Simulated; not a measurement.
# How the lattice of K takes up heat

K (space group Im3̄m, No. 229); a = 5.213 Å. The phonons behind the curve were computed with PBEsol by density-functional perturbation theory on 4 × 4 × 4 wavevectors (a plane-wave cutoff of 420 eV and 16 × 16 × 16 k-points), at the computed lattice constants.

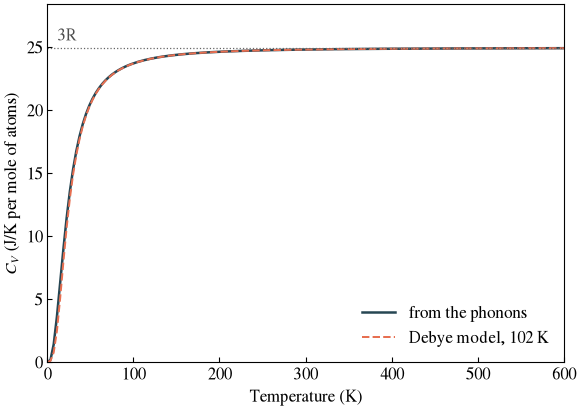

At 300 K the heat capacity is 24.8 J/K per mole of atoms, 99 % of the classical 3R = 24.9. It passes half of the classical value at 24 K. The highest phonon frequency is 79 cm⁻¹, which corresponds to 114 K: far below that temperature the stiffest modes are hardly excited. The dashed line is a Debye model with 102 K, taken from the second moment of the spectrum. It departs most near 15 K, where it is 1.2 J/K lower than the sum over the computed modes. All of this is harmonic, at constant volume.

The run (DFPT phonons, PBEsol, K, 1 atom, k-mesh 16×16×16, cutoff 420 eV, q-mesh 4×4×4) took 2.7 min on 4 threads of Arm Neoverse V2, shared host.
